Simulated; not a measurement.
Fe₃Co

```
Fe Co
1.0
     4.10850    0.00000    0.00000
     0.00000    4.10850    0.00000
     0.00000    0.00000    2.84790
Fe Co
3 1
Cartesian
  2.0543 2.0543 0.0000
  2.0543 0.0000 1.4240
  0.0000 2.0543 1.4240
  0.0000 0.0000 0.0000
```

Space group P4/mmm; a structure from a database of computed crystals, not necessarily the ambient phase; computed pressure about −23 GPa in this cell; the SCF solution may not be the lowest one; PAW files of the earlier set (soft_1); spin-polarised.

Level of theory: DFT LDA, scalar-relativistic, plane waves, PAW.

Core electrons are frozen (PAW), and the valence fields are smoothed inside the atomic spheres.

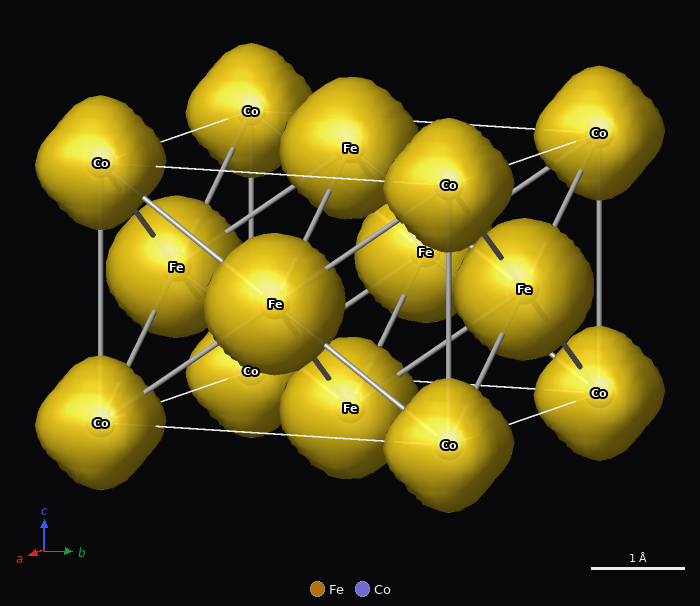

Figure 1. Isosurface of the spin density at +0.3 e/Å³ (yellow), seen slightly off an axis. Sticks mark near contacts.

Question: Which atoms carry the moments, and with what signs?

Answer: The spin density sits on Fe: +2.6 μB (×2) and +2.4 μB; Co: +1.8 μB in one cell of 4 atoms: parallel moments (a ferromagnetic arrangement) in this solution. The cell of the calculation (4 atoms) carries 9.3 μB of net spin moment.

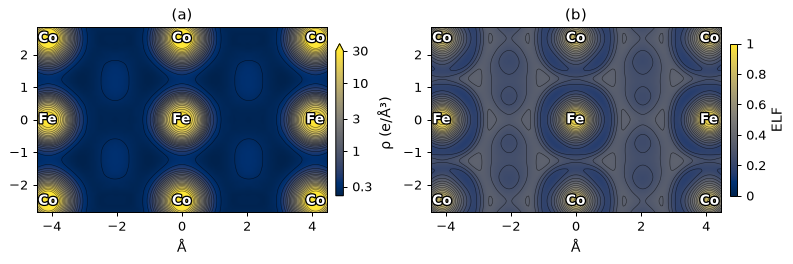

Figure 2. (a) valence charge density (pseudo); (b) electron localisation function on the (101) plane of the conventional cell.

Question: Describe what can be read from this map.

Answer:
- The plane passes through Fe and Co nuclei.
- Fe–Co (2.50 Å): the density is about 0.33 e/Å³ at the midpoint; the ELF is about 0.25 at the midpoint; no localised pair shows between them.
- Between the atoms the lowest density in this plane is 0.22 e/Å³.
- The features right at Fe and Co lie inside the PAW spheres, where the map follows smoothed inner orbitals and isn't to be read closely.

Run time: the LDA single point behind this (4 atoms in its input) took 28 s (wall time) on 4 threads of Intel Xeon Platinum 8259CL (Skylake/Cascade Lake), with a peak memory of 1 GiB. Launch command: `dft run input.yaml --threads 4 --pin off --max-ram 8192MiB --backend cpu --events-out ev --progress --plain --runs-dir out`. The host was shared, so the time is rough. The program was a development build.
